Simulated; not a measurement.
# Te2Pd (P-3m1): electron–phonon coupling and resistivity, part 2 of 5

The plan: relax Te2Pd (P-3m1), check its phonons, and, if the lattice is stable, compute its Eliashberg function and ρ(T).

DFT PBEsol, scalar-relativistic, plane waves, PAW.

So far. Step 3 (Rough relaxation): The largest force is now 0.034 eV/Å and the largest stress component 0.082 GPa. Step 4 (Relaxation): The largest force is now 1.2e-4 eV/Å and the largest stress component 0.0031 GPa. The relaxed cell has a = 4.047, c = 5.061 Å (conventional setting).

## (5) Relaxing tightly for phonons

Residual forces and stress shift phonon frequencies, so the cell is relaxed again, with tight thresholds and the mesh and smearing of this input.

Contents of input.yaml:

```yaml
crystal:
  lattice:
    - [4.0471834482, 0.0, 0.0]
    - [-2.0235917241, 3.50496368, 0.0]
    - [0.0, 0.0, 5.0613973576]
  atoms:
    - { symbol: Te, position: [0.3333333333, 0.6666666667, 0.2656066044] }
    - { symbol: Te, position: [0.6666666667, 0.3333333333, 0.7343933956] }
    - { symbol: Pd, position: [0.0, 0.0, 0.0] }
kpoints:
  mp_grid: { grid: [9, 9, 6] }
hamiltonian:
  xc: pbesol
scf:
  occupations: { method: methfessel_paxton, width: 0.2 }
output:
  forces: true
  stress: true
  eigenvalues: true
relax:
  adjacent_minimum: "off"
  f_tol: 0.001
  max_steps: 60
  cell: { stress_tol: 0.01 }
```

Launch:

```bash
> dft run input.yaml --threads 8 --pin off --max-ram 16384MiB --backend cpu --events-out ev --progress --plain --runs-dir out
```

Numbers of over 12 decimals in the logs are rounded to 6 here.

Log:

```text
[the first part of the log is left out]
  E_paw        = -12854.529154  (= ΣΔE_a)
  E_vpaw       = -1090.508804  (= ΣTr[D̂ρ^β])
  E_aug_tail   = -0.000176  (compensation charges beyond the density's cutoff)
  E_ewald      = -5763.827619
  E_core_change = 1.052154  (= ΣΔE_core)
  E_smearing   = 0.003908  (= −TS)
  E_closure    = -0.000000  (closes the sum)
  Σ components = -20710.779883   (vs F -20710.779883, Δ=0.00e0)
--- Forces (eV/Å), atoms counted from 1 ---
  atom   1  Te    -0.00000000     0.00000000    -0.00076247
[...]
0.000000       0.002865      -0.000000
       -0.000000      -0.000000       0.003295
  P = ⅓ Tr σ = 0.0030 GPa (0.030 kbar)
--- Band table (eV; the first three rows and the last of 62) ---
[...]
--- Relaxed structure (4 steps of the walk, 3 accepted, 1 SCFs on fresh bases) ---
[...]
cell:  # Å, volume = 71.7727 Å³
    - [4.047406, 0, -1.774589328538199e-19]
    - [-2.023703, 3.505157, 0]
    - [-2.2192969142965003e-19, 0, 5.059120]
  atoms:
    - { symbol: Te, position: [0.333333, 0.666667, 0.265649] }
    - { symbol: Te, position: [0.666667, 0.333333, 0.734351] }
    - { symbol: Pd, position: [0, 0, 0] }
```

The job ended after 5.6 s (8 threads of Arm Neoverse V1, shared host; peak memory 0.52 GiB; 39 s of CPU time).

Little changed from the start: no atom moved by 0.005 Å and no cell edge by 0.1 %.

Numbers from this step:

| Property | Result |
| --- | --- |
| pressure | 0.003008 GPa |
| volume per atom | 23.92 Å³ |

The largest force is now 7.6e-4 eV/Å and the largest stress component 0.0033 GPa, small enough for phonons.

## (6) Phonons by linear response: q 2×2×2, k 4×4×4

Before any scattering is computed, the phonons show whether the structure is a minimum.

Contents of input.yaml:

```yaml
crystal:
  lattice:
    - [4.047406115, 0.0, 0.0]
    - [-2.0237030575, 3.505156515, 0.0]
    - [0.0, 0.0, 5.0591199262]
  atoms:
    - { symbol: Te, position: [0.3333333333, 0.6666666667, 0.2656486434] }
    - { symbol: Te, position: [0.6666666667, 0.3333333333, 0.7343513566] }
    - { symbol: Pd, position: [0.0, 0.0, 0.0] }
kpoints:
  mp_grid: { grid: [4, 4, 4] }
hamiltonian:
  xc: pbesol
scf:
  occupations: { method: methfessel_paxton, width: 0.2 }
output:
  eigenvalues: true
phonons:
  method: dfpt
  qmesh: [2, 2, 2]
  temperatures: { t_max: 1000, t_step: 50 }
  qpath:
    path:
      - [[0.0, 0.0, 0.0], [0.5, 0.0, 0.0], [0.33333333, 0.33333333, 0.0], [0.0, 0.0, 0.0], [0.0, 0.0, 0.5], [0.5, 0.0, 0.5], [0.33333333, 0.33333333, 0.5], [0.0, 0.0, 0.5]]
      - [[0.5, 0.0, 0.5], [0.5, 0.0, 0.0]]
      - [[0.33333333, 0.33333333, 0.5], [0.33333333, 0.33333333, 0.0]]
    npoints: 10
```

Log:

```text
Warning: phonons: the dynamical matrix that this run interpolates holds no multipole term above the dipole-dipole one, and a site of this crystal is no centre of inversion, so its interpolated transverse optical and acoustic branches and sound speeds can stay off near Gamma, and the density of states and the thermodynamics with them. What a run solves at a wave vector of phonons.qpoints, Gamma apart, where the deck admits one, is free of this, and under fd what a larger phonons.supercell samples
[...]
Crystal: 3 atoms, lattice volume = 71.773 Å³
Basis set: ecut = 420 eV, 1397 PW (Γ), exchange–correlation on 60×60×72 points (8 copies of the dense FFT grid, shifted against one another)
Bands: 30, of which v1, the nominal top of the filled ones, is band 25 counted from 1 (24 counted from 0)
Symmetry: 12 space group operations
k-points: 13 of 64
[...]
SCF iter   1: F=—  HF=-20710.784355 eV  |F-HF|=—  |Δ(HF+E_count)|=         —  Δρ=9.40e-3  dr2=7.29e-2  ethr=1.77e-3  ⟨swp⟩=5.8  Hψ=1609  notcnv=0
[...]
SCF iter  11: F=-20710.771387 eV  HF=-20710.771387 eV  |F-HF|=1.46e-11  |Δ(HF+E_count)|=  1.46e-11  S|Δr|=    0.00e0  Δρ=9.58e-8  dr2=7.36e-12  ethr=1.00e-12  ⟨swp⟩=7.7  Hψ=1994  notcnv=0
SCF 1 converged in 11 iterations: F = -20710.771387 eV  dr2 = 7.36e-12
[...]
SCF iter   1: F=—  HF=-20710.771387 eV  |F-HF|=—  |Δ(HF+E_count)|=         —  Δρ=4.58e-7  dr2=9.64e-11  ethr=5.45e-8  ⟨swp⟩=3.9  Hψ=2643  notcnv=0
eigensolver tolerance schedule: the retry pair's looser diagonalisation over-reported the residual by 282863.96 of it (diagonalisation noise at an unbounded share of the residual, at the tolerance the schedule requests for it); recorded, not acted on — ethr = c·dr2/N_el stays at c = 1.0e-1
[...]
SCF iter   2: F=—  HF=-20710.771387 eV  |F-HF|=—  |Δ(HF+E_count)|=   7.65e-7  S|Δr|=    0.00e0  Δρ=2.69e-7  dr2=2.70e-11  ethr=1.00e-12  ⟨swp⟩=3.8  Hψ=1088  notcnv=0
[...]
SCF iter   4: F=-20710.771387 eV  HF=-20710.771387 eV  |F-HF|=0.00e0  |Δ(HF+E_count)|=  7.28e-12  S|Δr|=    0.00e0  Δρ=8.37e-8  dr2=3.61e-12  ethr=1.00e-12  ⟨swp⟩=2.0  Hψ=764  notcnv=0
SCF 2 converged in 4 iterations: F = -20710.771387 eV  dr2 = 3.61e-12
phonons: the bands overlap, so this run is a metal and interpolates without the dipole-dipole term. If the crystal is really an insulator or semiconductor, its LO-TO splitting is missing
NSCF: frozen V_eff on 13 k-points
WARN: eigensolver did not converge (k=5): 1 band(s) unlocked after 20 sweeps at ethr=1.44e-12 eV (storage-precision floor; scheduled 1.00e-12 eV) (lowest unlocked band 29, counted from 0; max residual 5.95e-6 eV among the unlocked bands, 5.95e-6 eV over every band; other slots of this pass that fall short are told together in one closing line; warning suppressed until the next SCF loop or pass starts)
[...]
DFPT response loops at q = (0, 0, 0) (fractional): preconditioner auto → Kerker (q_TF=auto, 2.569 Å⁻¹) (partly filled bands, converged f_vac=0.006); β = 1.00, the filter's whole step (`scf.mixing.beta` (0.50) is not read by the response loops under this deck's `scf.mixing.preconditioner`; to damp them name `kerker` or `kerker_dos`, under which they read `scf.mixing.beta`, and type it under 1.00, their step now; both keys bind the ground state too); Broyden in place of MSR1
[...]
SCF converged after 11 iterations
Stability not checked: this state was not tested for a lower state beside it, because cold or Methfessel-Paxton smearing, or corrected tetrahedra, fill the levels in a way that the test cannot read (fill_not_monotonic; see scf.lower_state_search)
Free energy (F): -20710.771387 eV
[...]
Internal energy: -20710.767245 eV  (E = F + TS)
E sigma→0 (E₀):  -20710.770352 eV
Entropy (-TS):   -0.004142 eV (-1.381 meV/atom)
Fermi energy:    13.039572 eV
Step filling:    the computed levels leave a gap of 0.0183 eV = 0.1 smearing widths at the electron count; against every level under it full and every level over it empty, smearing changes F+E_penalty+E_count by -4.773 meV and its σ→0 estimate by -3.738 meV
[...]
--- Band table (eV; the first three rows and the last of 13) ---
  k-point 0: bands = [... 21 lower, 10.6974, 12.9650, 12.9650, 13.6640, 13.6640, 15.0027, 15.9638, 18.1706, ... 1 higher]
  k-point 1: bands = [... 21 lower, 10.7905, 12.4009, 12.4009, 13.7084, 14.4023, 14.4023, 16.5397, 18.9202, ... 1 higher]
  k-point 2: bands = [... 21 lower, 11.1717, 12.0639, 12.0639, 12.1779, 14.9853, 14.9853, 17.6964, 18.4763, ... 1 higher]
  k-point 12: bands = [... 21 lower, 9.9224, 10.3451, 10.3854, 10.8369, 15.0174, 15.3790, 18.9893, 19.3121, ... 1 higher]
--- Phonons (Γ-DFPT): 4 representative perturbations + reference (Σ response iterations 13) ---
  ASR residual: 1.102e-4 → 0.000e0 eV/Å²; symmetrization residual: 2.016e-5 eV/Å²
  ASR residual per site (eV/Å²): 6.80e-5 6.80e-5 1.10e-4
  Γ frequencies (cm⁻¹): 0.00 0.00 0.00 67.61 67.61 118.40 173.53 188.75 188.75
--- Phonons (arbitrary-q DFPT): 4 irreducible q on the 2×2×2 mesh ---
  q = [0.0000, 0.0000, 0.0000] (star 1, of the zone-centre solve; hermiticity 4.10e-6, symmetrization 2.69e-12): -0.00 -0.00 0.00 67.61 67.61 118.40 173.53 188.75 188.75
  q = [0.0000, 0.0000, -0.5000] (star 1, 4 solved perturbations in 74 linear systems a pass and spin channel, the states on 24 of 64 k-point pairs; hermiticity 5.08e-6, symmetrization 8.30e-12): 43.86 43.86 73.60 108.93 108.93 135.17 180.75 188.10 188.10
  q = [0.0000, -0.5000, 0.0000] (star 3, 6 solved perturbations on 24 of 64 k-point pairs; hermiticity 9.21e-6, symmetrization 2.68e-13): 60.29 84.30 90.90 103.25 104.34 132.98 166.69 177.10 180.33
[...]
sum rule: each row above includes the acoustic sum rule's correction from the zone centre's row sums; it moved no ω² by more than (0.53 cm⁻¹)²
  mesh force constants: q→R imaginary residual 2.37e-17; ASR residual 1.102e-4 → 0.000e0 eV/Å²; symmetrization residual 1.066e-14 eV/Å²
  interpolated dispersion: 93 rows × 9 modes
  density of states and harmonic sums: on the 18×18×12 q-mesh, interpolated from the force constants of a 2×2×2 supercell (no non-analytic term)
  largest difference from the sums on the solved wave vectors: F 9.38e-2 eV, S 1.24e-4 and C_V 3.01e-5 eV/K
  zero-point energy: 0.065768 eV/cell   skipped modes (ω ≤ 0): 15, of them read as no rigid motion or as one in doubt: 12 (2.469e-2 modes/cell left out, lowest -18.03 cm⁻¹)   left out of the sums: 2.83e-3 of the cell's modes: C_V's classical limit lies that fraction below 3 k_B per atom; for a crystal, a wire or a layer, F and S can be off by more, and a phonons.interpolated_qmesh denser along its periods is the remedy for the sampling
```

Run time: 21 s. Hardware: 8 threads; peak memory 0.65 GiB; 2.4 min of CPU time.

The column dr2 measures how far the density is from self-consistency, as an energy; F and HF (Harris–Foulkes) agree once it is small.

Numbers from this step:

```yaml
zero_point_energy: 0.06577 eV/cell
share_of_imaginary_modes_in_the_plain_interpolation_between_solved_wavevectors: 0.0023
highest_frequency_solved_or_plainly_interpolated: 188.8 cm⁻¹
```

Solved on the 2×2×2 mesh alone; all other wavevectors are interpolated. Phonon branches along the path, in cm⁻¹:

```tsv
point	branch 1	branch 2	branch 3	branch 4	branch 5	branch 6	branch 7	branch 8	branch 9
Γ	0	0	0	68	68	118	174	189	189
M	60	84	91	103	104	133	167	177	180
K	84	96	96	102	102	126	164	178	178
Γ	0	0	0	68	68	118	174	189	189
A	44	44	74	109	109	135	181	188	188
L	57	60	72	94	122	136	169	177	184
H	65	90	90	102	102	128	166	177	177
A	44	44	74	109	109	135	181	188	188
jump to L	57	60	72	94	122	136	169	177	184
M	60	84	91	103	104	133	167	177	180
jump to H	65	90	90	102	102	128	166	177	177
K	84	96	96	102	102	126	164	178	178
```

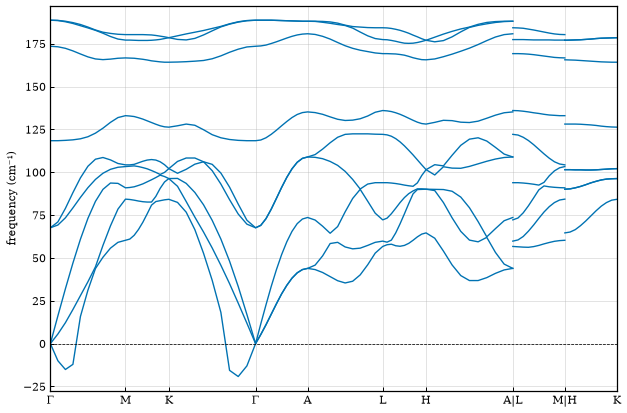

Phonon branches along the path.

Lowest modes at the softest wavevector of the mesh. Modes at q = (0.000, 0.000, 0.500), with each element's share of the kinetic energy:

```tsv
mode	frequency (cm⁻¹)	Te %	Pd %
1	43.9	70	30
2	43.9	70	30
3	73.6	70	30
4	108.9	100	0
5	108.9	100	0
6	135.2	100	0
```

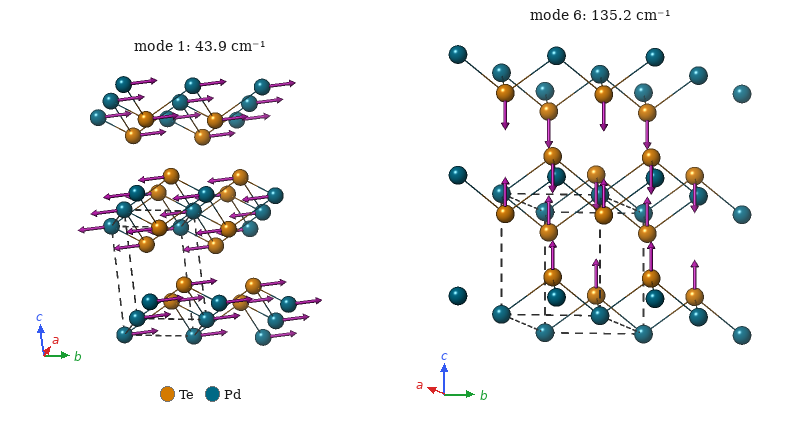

Displacement patterns of modes 1 and 6 at q = (0.000, 0.000, 0.500); arrows are exaggerated. Bonds to atoms that aren't drawn are left out. 2×2×2 cells are drawn. Some periodic images of atoms are drawn too.

Among the solved wavevectors the lowest mode, translations apart, is 43.9 cm⁻¹, so these are real on this k mesh.

## (7) Coupling and resistivity: q 2×2×2, k 4×4×4, scattering 8×8×8

The cheapest meshes give a first estimate and the cost of a run.

Changes to input.yaml since step 6:

```diff
@@ -27 +27,6 @@
     npoints: 10
+  electrical_resistivity:
+    mesh: [8, 8, 8]
+    temperatures: [20.0, 50.0, 80.0, 100.0, 150.0, 200.0, 273.0, 300.0, 400.0, 500.0, 600.0, 800.0]
+  superconductivity: { mesh: [8, 8, 8], eliashberg_equations: false }
+  electron_occupations: "off"
```

Log:

```text
[the first part of the log is left out]
  E_hartree    = 2513.150368
  E_xc         = -415.969025
  E_vxc        = -421.592541  (∫ρ·V_xc dr)
  E_paw        = -12854.432532  (= ΣΔE_a)
  E_vpaw       = -1090.365351  (= ΣTr[D̂ρ^β])
  E_aug_tail   = -0.000176  (compensation charges beyond the density's cutoff)
  E_ewald      = -5763.827619
  E_core_change = 1.052154  (= ΣΔE_core)
  E_smearing   = -0.004142  (= −TS)
  E_closure    = 0.000000  (closes the sum)
  Σ components = -20710.771387   (vs F -20710.771387, Δ=0.00e0)
--- Band table (eV; the first three rows and the last of 13) ---
  k-point 0: bands = ["-72.0575", "-37.8269", "-37.8269", "-37.7838", "-24.1977", "-24.1977", "-24.1903", "-24.1825", "-24.1679", "-24.1679", "-24.1607", "-24.1607", "-24.1599", "-24.1599", "-0.5897", "2.9195", "6.8849", "7.9374", "7.9374", "9.6174", "9.6174", "10.6974", "12.9650", "12.9650", "13.6640", "13.6640", "15.0027", "15.9638", "18.1706", "19.4582"]
  k-point 1: bands = ["-72.0575", "-37.8269", "-37.8269", "-37.7838", "-24.1949", "-24.1949", "-24.1898", "-24.1828", "-24.1738", "-24.1738", "-24.1601", "-24.1601", "-24.1574", "-24.1574", "-0.2675", "2.0122", "7.9744", "7.9971", "7.9971", "9.5986", "9.5986", "10.7905", "12.4009", "12.4009", "13.7084", "14.4023", "14.4023", "16.5397", "18.9202", "18.9610"]
  k-point 2: bands = ["-72.0575", "-37.8269", "-37.8269", "-37.7838", "-24.1906", "-24.1906", "-24.1893", "-24.1832", "-24.1799", "-24.1799", "-24.1602", "-24.1602", "-24.1557", "-24.1557", "0.6249", "0.6992", "8.0595", "8.0595", "9.0872", "9.5839", "9.5839", "11.1717", "12.0639", "12.0639", "12.1779", "14.9853", "14.9853", "17.6964", "18.4763", "18.4763"]
  k-point 12: bands = ["-72.0574", "-37.8290", "-37.8281", "-37.7836", "-24.1938", "-24.1906", "-24.1894", "-24.1783", "-24.1766", "-24.1742", "-24.1604", "-24.1595", "-24.1573", "-24.1573", "1.4557", "1.6697", "7.2205", "7.2506", "8.7882", "8.9253", "9.5218", "9.9224", "10.3451", "10.3854", "10.8369", "15.0174", "15.3790", "18.9893", "19.3121", "20.6928"]
--- Phonons (Γ-DFPT): 4 representative perturbations + reference (Σ response iterations 19) ---
  ASR residual: 7.819e-5 → 0.000e0 eV/Å²; symmetrization residual: 7.472e-7 eV/Å²
  ASR residual per site (eV/Å²): 5.20e-5 5.20e-5 7.82e-5
  Γ frequencies (cm⁻¹): 0.00 0.00 0.00 67.61 67.61 118.40 173.53 188.75 188.75
--- Phonons (arbitrary-q DFPT): 4 irreducible q on the 2×2×2 mesh ---
  q = [0.0000, 0.0000, 0.0000] (star 1, of the zone-centre solve; hermiticity 1.52e-7, symmetrization 2.69e-12): -0.00 0.00 0.00 67.61 67.61 118.40 173.53 188.75 188.75
  q = [0.0000, 0.0000, -0.5000] (star 1, 4 solved perturbations in 74 linear systems a pass and spin channel, the states on 24 of 64 k-point pairs; hermiticity 1.03e-7, symmetrization 8.23e-12): 43.86 43.86 73.60 108.93 108.93 135.17 180.75 188.10 188.10
  q = [0.0000, -0.5000, 0.0000] (star 3, 6 solved perturbations on 24 of 64 k-point pairs; hermiticity 1.50e-7, symmetrization 2.68e-13): 60.29 84.30 90.90 103.25 104.33 132.98 166.69 177.10 180.33
  q = [0.0000, -0.5000, -0.5000] (star 3, 6 solved perturbations on 24 of 64 k-point pairs; hermiticity 1.26e-7, symmetrization 3.36e-13): 56.73 59.78 72.17 93.95 122.09 135.98 169.19 177.44 184.31
  sum rule: each row above includes the acoustic sum rule's correction from the zone centre's row sums; it moved no ω² by more than (0.45 cm⁻¹)²
  mesh force constants: q→R imaginary residual 2.37e-17; ASR residual 7.819e-5 → 0.000e0 eV/Å²; symmetrization residual 1.066e-14 eV/Å²
  interpolated dispersion: 93 rows × 9 modes
  density of states and harmonic sums: on the 18×18×12 q-mesh, interpolated from the force constants of a 2×2×2 supercell (no non-analytic term)
  largest difference from the sums on the solved wave vectors: F 9.38e-2 eV, S 1.24e-4 and C_V 3.01e-5 eV/K
  zero-point energy: 0.065768 eV/cell   skipped modes (ω ≤ 0): 15, of them read as no rigid motion or as one in doubt: 12 (2.469e-2 modes/cell left out, lowest -18.03 cm⁻¹)   left out of the sums: 2.83e-3 of the cell's modes: C_V's classical limit lies that fraction below 3 k_B per atom; for a crystal, a wire or a layer, F and S can be off by more, and a phonons.interpolated_qmesh denser along its periods is the remedy for the sampling
Error: electrical resistivity: the mode of lowest frequency at the wavevector [0.0000, 0.1250, 0.0000] is imaginary, -14.96 cm⁻¹ (written negative): every mode at the wavevectors of the force constants' own supercell is real, and this one is interpolated between them; take force constants of more repeats (phonons.supercell, under dfpt phonons.qmesh), or, with a block electrical_resistivity or superconductivity, name a file of force constants under which the crystal is stable (phonons.electron_phonon_force_constants)
The harmonic force constants that this run solved are whole in <dir>
```

Run time: 27 s. Hardware: 8 threads; peak memory 0.66 GiB.

The run ended with an error.

The program's message: “electrical resistivity: the mode of lowest frequency at the wavevector [0.0000, 0.1250, 0.0000] is imaginary, -14.96 cm⁻¹ (written negative): every mode at the wavevectors of the force constants' own …”

The run stops because a mode is imaginary on the scattering mesh, where no scattering rate is defined; denser k meshes, other smearings and, between solved wavevectors, finer q meshes show whether the instability is real.

(Part 2 of 5 ends here.)

[Logs are printed without paths, hosts, clocks, repeated set-up lines and the standing remarks that a program may print on its own settings, such as how far it seeks lower states.]

[Hosts, paths, dates, database ids (printed as entryN), source tags and the programs' standing remarks are cut or masked in the printed files.]
